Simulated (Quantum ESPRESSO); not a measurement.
# Structure of SnPt

SnPt (space group P6₃/mmc, No. 194), a = 4.108 Å and c = 5.450 Å. This is the relaxed structure, by PBEsol in Quantum ESPRESSO.

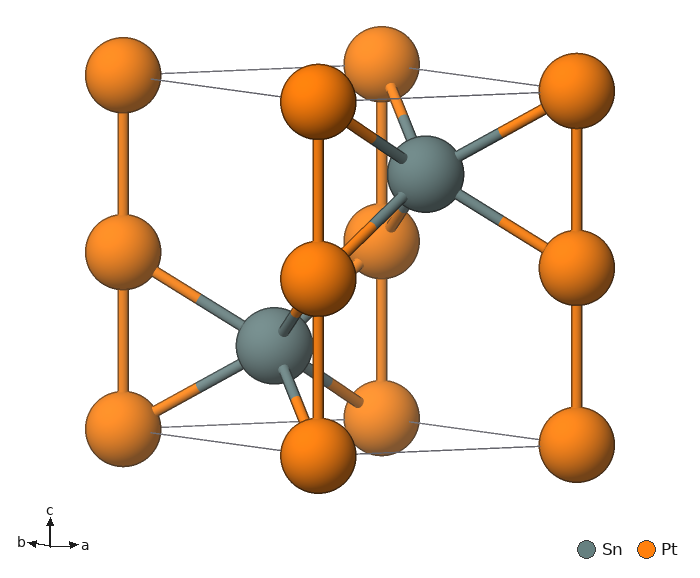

Around each Sn lie six Pt, 2.74 Å away. Around each Pt lie six Sn and two Pt, 2.73–2.74 Å away.

The conventional cell holds 2 formula units in 79.7 Å³, which makes a density of 13.08 g/cm³.

Run time: 22 s on 4 MPI ranks of Intel Xeon at 2.70GHz, shared host (Quantum ESPRESSO's pw.x, relaxation of atoms, PBEsol, SnPt, 4 atoms, k-mesh 9×9×6, cutoff 544.2 eV).

[This study's Quantum ESPRESSO runs used version 7.5.]
